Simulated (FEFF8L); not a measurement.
# Fine structure above the Mg K edge of CaMg₂Bi₂ at several temperatures

CaMg₂Bi₂ in the trigonal space group P3̄m1, with a = 4.730 Å and c = 7.680 Å. The EXAFS of the Mg atoms was computed with FEFF from the structure: scattering paths within 6 Å, amplitude factor 1. Left: the oscillations, weighted by k². Right: the size of their Fourier transform over k from 3 to 11.5 1/Å. The nearest neighbours are four Bi at 2.90 to 2.98 Å, three Mg at 3.38 Å, three Ca at 3.94 Å, one Bi at 4.70 Å and six Mg at 4.73 Å.

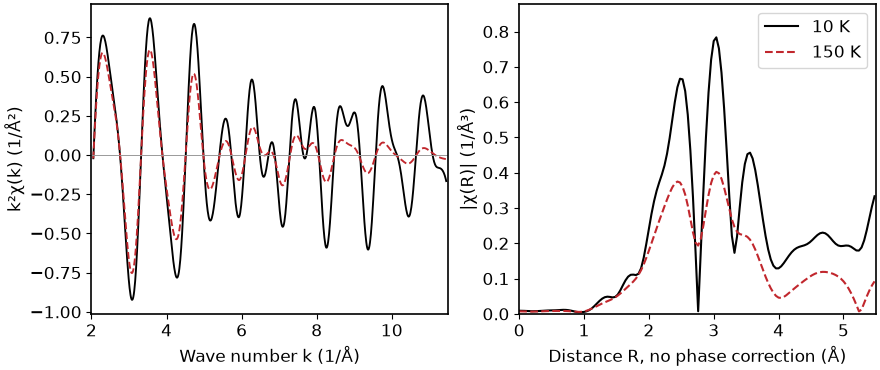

From 10 to 150 K the oscillations between 8 and 12 1/Å shrink to 22 % of their size, and the transform's peak at 3.03 Å, the highest at 10 K, to 51 %. The thermal motion of the atoms smears the distances, which damps the signal more the larger k is. Its size comes from a correlated Debye model with an assumed Debye temperature of 230 K, not from measured or computed vibrations. As all pairs share one Debye temperature, stiff bonds come out too soft and soft ones too stiff. The atoms keep the same mean places at all temperatures: expansion and changes of structure are left out.

Wall times of the underlying runs (FEFF8L, CaMg2Bi2, core hole full), all on 1 thread of Arm Neoverse V2, shared host:

| run | wall time |
| --- | --- |
| EXAFS paths | 0.67 s |
| EXAFS from stored paths | 0.04 s |

Each time is that of one step. Some steps read the files of earlier runs, which need not all be listed here.
